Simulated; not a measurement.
# Y_Al in Al2O3 (R-3c), charge 0, part 2 of 2

Wanted: the geometry of Y_Al at charge 0 in Al2O3 (R-3c), and the states that it brings. We take a cell of 80 host atoms with 1 Al taken out and 1 Y put in.

Plane-wave PAW DFT, PBEsol; relaxation and single points of a defect supercell.

So far: The starting structure; Relaxation, PBEsol.

**3. Single point**

Level of this step: plane-wave PAW DFT, PBEsol; single point of a neutral defect supercell on the structure relaxed with PBEsol; PAW set soft_1.

The relaxed structure is kept and the sampling changed to a 2×2×2 shifted mesh. This run also reports how far each state near the gap is spread.

The sampling is now a 2×2×2 shifted mesh.

Input file q0.point/input.yaml:

```yaml
crystal:
  checkpoint: "../q0.relax.run"
  host: checkpoint
basis:
  ecutwfc: 420
  xc_grid: 2
hamiltonian:
  xc: pbesol
  pseudopotentials: { kind: paw, paw: { folder: soft_1 }, xc_functional: pbe }
kpoints:
  mp_grid: { grid: [2, 2, 2], shift: [0.5, 0.5, 0.5] }
scf:
  occupations: { method: fermi_dirac, width: 0.01 }
  max_iter: 60
output:
  forces: true
  eigenvalues: true
  charged_corrections:
    epsilon: [3.29, 3.29, 3.26]
    static_epsilon: [9.66, 9.66, 11.75]
    defect_position: [0.426023, 0.426023, 0.426023]
  eigenstates: { localisation: true }
  populations: true
  band_densities: [{ bands: [v1, v1] }, { bands: [c1, c1] }]
  write_density: true
  write_potential: true
  volumetric_format: npy
  elf: true
checkpoint:
  read: "../q0.relax.run"
  write: "../q0.point.run"
  compress: false
  write_wavefunctions: false
  write_every: 100000
```

On the command line:

```console
dft run input.yaml --threads 4 --pin off --max-ram 7536MiB --backend cpu --events-out ev --progress --plain --runs-dir out
```

Numbers of over 12 decimals in the logs are rounded to 6 here.

What it wrote:

```text
[...]
Warning: at least one further symmetry operation maps every atom of the structure, as the run holds it, onto an atom to within 2.02e-5 (fractional), and is not used: no operation is sought that the atoms, as the run holds them, miss by more than 2.00e-5, [...]
crystal.checkpoint: the structure is that of <dir>, a `relax` run, at its step 6: its result, under pbesol at a charge of 0 e; 80 atoms read, 0 with a starting moment; crystal.structure_sha256 for this input is
[...]
Crystal: 80 atoms, lattice volume = 684.717 Å³
Basis set: ecut = 420 eV, 13355 PW (Γ), exchange–correlation on 144×144×144 points (8 copies of the dense FFT grid, shifted against one another)
Bands: 276, of which v1, the nominal top of the filled ones, is band 196 counted from 1 (195 counted from 0)
Symmetry: 1 space group operations
[...]
k-points: 4 of 8 (time reversal used)
[...]
iter 1 solved again at ethr=1.77e-7 eV; its pass at ethr=3.10e-3 eV (dr2=6.93e-4 eV) is discarded
[...]
SCF iter   6: F=-47100.774752 eV  HF=-47100.774752 eV  |F-HF|=3.19e-9  |Δ(HF+E_count)|=   7.53e-8  Δρ=1.14e-6  dr2=7.26e-9  ethr=2.55e-11  ⟨swp⟩=6.0  Hψ=6039  notcnv=0
SCF 1 converged in 6 iterations: F = -47100.774752 eV  dr2 = 7.26e-9
[...]
SCF converged after 6 iterations
Free energy (F): -47100.774752 eV
[...]
Internal energy: -47100.774752 eV  (E = F + TS)
E sigma→0 (E₀):  -47100.774752 eV
Fermi energy:    11.096892 eV
[...]
--- Forces (eV/Å), atoms counted from 1 ---
  atom   1  Al     0.00006282    -0.00010265     0.00409000
  atom   2  Y     -0.00029744     0.00023348     0.02260794
  [... 15 atoms left out ...]
  atom  18  O     -0.00500644     0.00575389     0.00590435
  [... 1 atom left out ...]
  atom  20  O     -0.01330884     0.00640035    -0.02344888
  [... 4 atoms left out ...]
  atom  25  O      0.00776401     0.00170097     0.00588421
  atom  26  O      0.01258600     0.00864020    -0.02357040
  [... 20 atoms left out ...]
  atom  47  O     -0.00269664    -0.00701984     0.00556653
  [... 1 atom left out ...]
  atom  49  O      0.00085144    -0.01542868    -0.02371836
  [... 3 atoms left out ...]
  atom  53  Al    -0.00259932     0.00043498     0.00626068
  [... 9 atoms left out ...]
  atom  63  Al     0.00111568    -0.00298048     0.00644430
  [... 17 atoms left out ...]
  max |Σ_I F_I| component: 4.56e-6 eV/Å
--- Band table (eV) ---
[...]
[... further k-points left out ...]
--- Löwdin populations: 80 sites ---
  site symbol       q [e]
     0     Al      1.7614
     1      Y      9.9070
  [... 15 atoms left out ...]
    17      O      6.7479
  [... 1 atom left out ...]
    19      O      6.7208
  [... 4 atoms left out ...]
    24      O      6.7479
    25      O      6.7208
  [... 20 atoms left out ...]
    46      O      6.7479
  [... 1 atom left out ...]
    48      O      6.7207
  [... 3 atoms left out ...]
    52     Al      1.7526
  [... 9 atoms left out ...]
    62     Al      1.7526
  [... 17 atoms left out ...]
  spilling = 0.007727 (of n_electrons = 392.000000)
--- Band densities, each state counted as filled ---
  window                                       electrons  max residual (eV)  cut levels
  bands: [v1, v1]                               2.000000            5.9e-10           0
  bands: [c1, c1]                               2.000000             7.6e-5           0
```

The job ended after 3.2 min (4 threads of AMD EPYC 7571, shared host; peak memory 3.6 GiB; 12 min of CPU time).

Reading the cycles: dr2 is the Hartree energy of the density residual (eV), the measure of convergence; HF is the Harris–Foulkes estimate of the energy, which meets the free energy F at convergence.

Under PBEsol at a 2×2×2 shifted mesh the largest force component on this structure is 0.02 eV/Å.

States next to the filling edge at the first k-point, on the run's own zero (eigenstates.tsv). The participation number counts the atoms that a state is spread over, of 80; bands count from 0.

| spin | band | energy (eV) | occupation | participation | largest share on | share |
| --- | --- | --- | --- | --- | --- | --- |
| both | 190 | 7.591 | 2.00 | 30.4 | O40 | 0.06 |
| both | 191 | 7.650 | 2.00 | 41.0 | O76 | 0.04 |
| both | 192 | 7.726 | 2.00 | 17.7 | O47 | 0.13 |
| both | 193 | 7.726 | 2.00 | 43.6 | O9 | 0.05 |
| both | 194 | 7.966 | 2.00 | 20.3 | O79 | 0.08 |
| both | 195 | 8.008 | 2.00 | 18.7 | O49 | 0.09 |
| both | 196 | 14.186 | 0.00 | 76.7 | Y2 | 0.02 |
| both | 197 | 15.060 | 0.00 | 3.6 | Y2 | 0.51 |
| both | 198 | 15.063 | 0.00 | 3.6 | Y2 | 0.51 |
| both | 199 | 15.172 | 0.00 | 4.4 | Y2 | 0.46 |
| both | 200 | 15.690 | 0.00 | 77.8 | O16 | 0.02 |

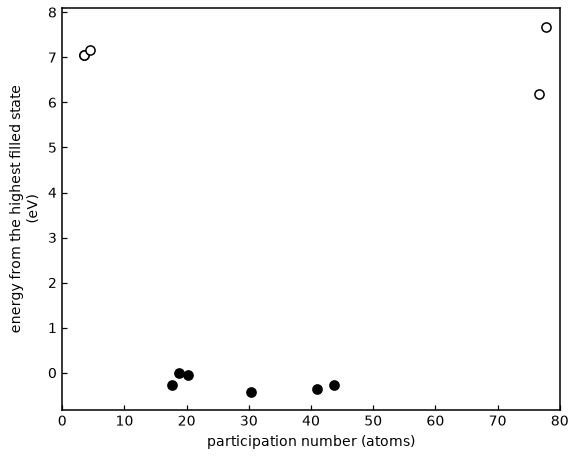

States next to the filling edge at the first k-point: energy against spread. Filled marks are occupied, open marks empty.

Under PBEsol at the first k-point of a 2×2×2 shifted mesh, the highest filled state is spread over 19 of 80 atoms, and the lowest empty one, 6.18 eV above it, is spread over 77 of 80 atoms.

Löwdin populations of the atoms near the centre, and their excess over far atoms of the same element, which can also hold differences between inequivalent host sites (the log counts sites from 0):

| atom | distance from the centre (Å) | electrons | excess |
| --- | --- | --- | --- |
| Y2 | 0.32 | 9.907 | - |
| O47 | 2.06 | 6.748 | -0.027 |
| O18 | 2.06 | 6.748 | -0.027 |
| O25 | 2.06 | 6.748 | -0.027 |
| O49 | 2.16 | 6.721 | -0.054 |
| O26 | 2.16 | 6.721 | -0.054 |
| O20 | 2.16 | 6.721 | -0.054 |
| Al1 | 2.61 | 1.761 | 0.019 |

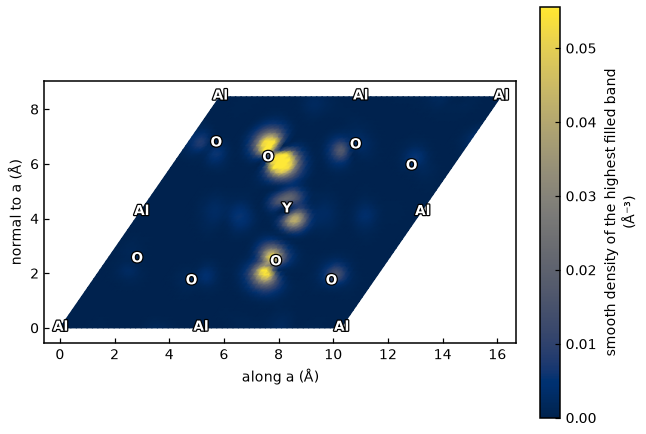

Smooth density of the highest filled band in the ac plane at fractional y = 0.426, through the centre, with atoms of Y and O and Al within 0.45 Å of it.

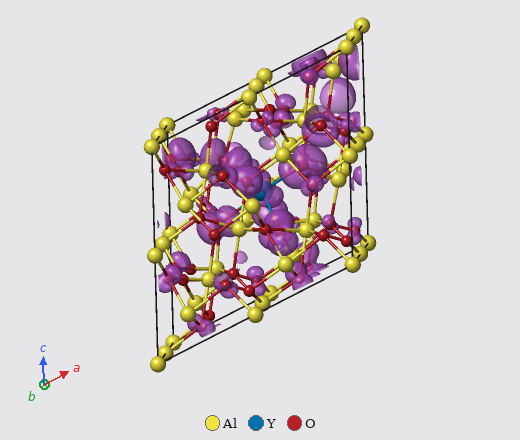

Surface of smooth density of the highest filled band = 0.011 Å⁻³, which holds about 70 % of the integral of its size. Bonds to atoms that aren't drawn are left out.

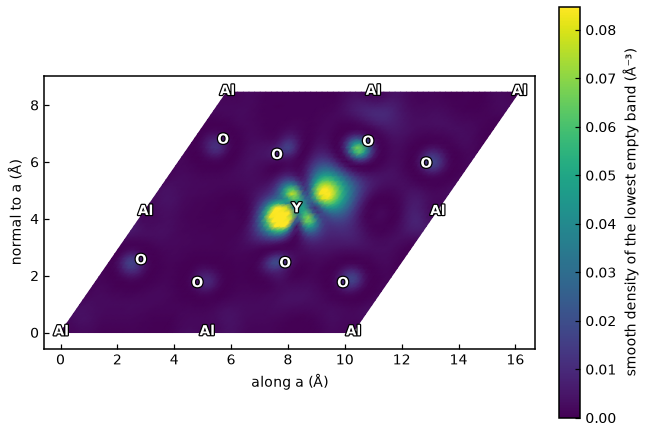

Smooth density of the lowest empty band in the ac plane at fractional y = 0.426, through the centre, with atoms of Y and O and Al within 0.45 Å of it.

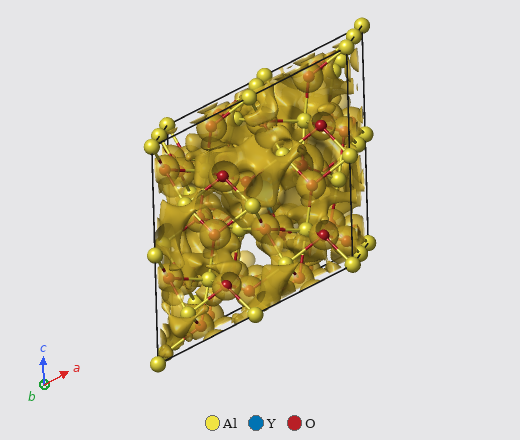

Surface of smooth density of the lowest empty band = 0.0024 Å⁻³, which holds about 70 % of the integral of its size. Bonds to atoms that aren't drawn are left out.

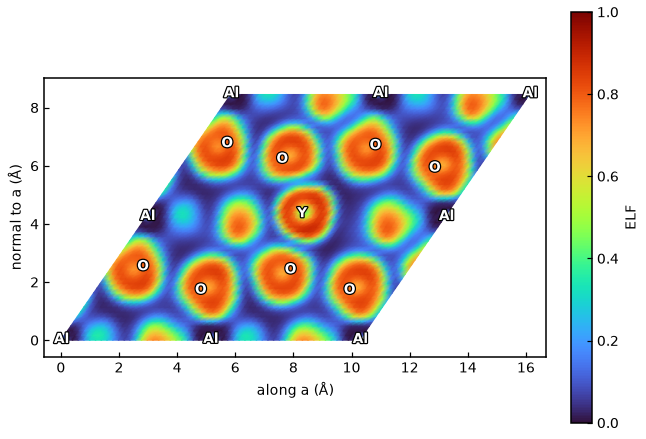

ELF in the ac plane at fractional y = 0.426, through the centre, with atoms of Y and O and Al within 0.45 Å of it. It is the smooth field of the valence electrons, not physical close to the nuclei.

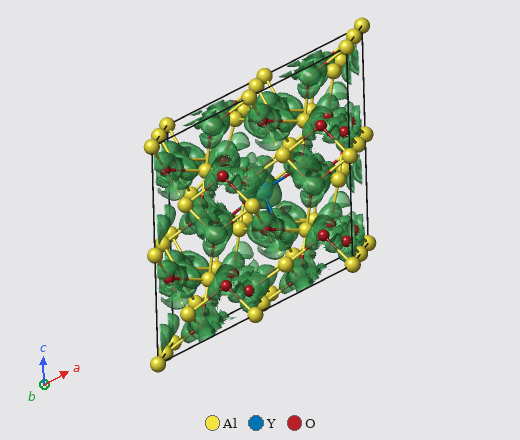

Surface of ELF = 0.81. Bonds to atoms that aren't drawn are left out.

From the caveats of place-levels on the PBEsol run of this state at a 2×2×2 shifted mesh, each cut to its opening words:

- charge 0: its alignment with the host at atomic sites is doubtful: the mean over the far sites moves by -0.0841 eV from their farther parts to their nearer, more than [...]
- charge 0: its displacements don't fall off away from the defect: farther atoms stand 0.019 Å off the host's places

**4. Summary of results**

| Property | Result |
| --- | --- |
| charge | 0 |
| total moment | none, the run has no spin polarisation |
| energy gained in the first finished relaxation of this state as set up | 7.64 eV, from the randomly displaced start |
| largest displacement from the ideal sites | 0.32 Å |
| neighbours of Y2 | O 2.06, O 2.06, O 2.06, O 2.29, O 2.29, O 2.29 Å |
| move of Y2 off its site | 0.32 Å |
| highest filled state at the first k-point | spread over 19 of 80 atoms |
| lowest empty state at the first k-point | 6.18 eV above it, spread over 77 of 80 atoms |

**Reading.** At charge 0 the cell relaxes by 7.64 eV from its start (a figure that depends in part on that start) in its first finished relaxation; after the last one (PBEsol) atoms stand up to 0.32 Å from the ideal sites; at the first k-point the highest filled state is spread over 19 of 80 atoms and the lowest empty one lies 6.18 eV above it. place-levels (PBEsol) holds charge 0 at 0 μB, and puts (+1/0) at 0.00 eV (with band filling) and (0/−1) at 6.04 eV (with band filling) above the valence top, with a gap of 6.04 eV. The energy fell by 7.636 eV from the randomly displaced start; against the sites as typed, O49 ends farthest off, by 0.32 Å. What this leaves open: PBEsol makes the gap too small and tends to spread out bound carriers.

[Logs are printed without paths, hosts, clocks, repeated set-up lines and the standing remarks that a program may print on its own settings, such as how far it seeks lower states.]

[Hosts, paths, dates, database ids (printed as entryN), source tags and the programs' standing remarks are cut or masked in the printed files.]

[A defect's name tells the site on which it was built; relaxed atoms can leave that site.]

[For some hosts the program warned that the k-mesh of the response run may be too coarse for force constants and the static dielectric constant; such warnings are not shown here.]
